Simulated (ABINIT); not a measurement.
# Band structure of TlCl

TlCl in the cubic space group Pm3̄m, a = 3.834 Å. The bands below were computed with PBE in ABINIT (a plane-wave cutoff of 735 eV). Dots are the computed points. Zero is the top of the valence band.

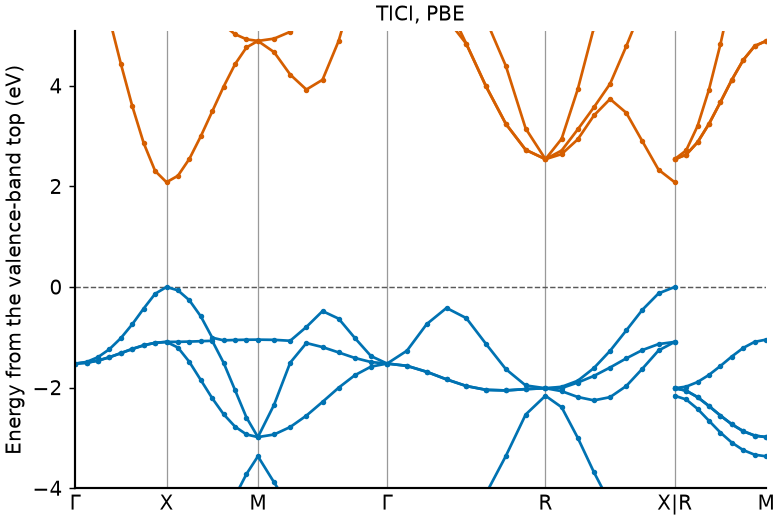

Both band edges lie at X on this path. The smallest gap on the path, 2.08 eV, is a vertical one to within 0.01 eV. Gaps from PBE tend to fall short of measured ones, often by a third or more. No spin–orbit coupling is included, which for Tl changes the bands noticeably.

Measured cost of this study's runs, whether or not they are used above (ABINIT, PBE, TlCl, 2 atoms, cutoff 27 Ha), all on 4 MPI ranks of Arm Neoverse V2, shared host:

| run | k-mesh | wall time |
| --- | --- | --- |
| SCF | 6×6×6 | 6.8 s |
| bands | – | 8.2 s |

Each time is that of one step. Some steps read the files of earlier runs, which need not all be listed here.
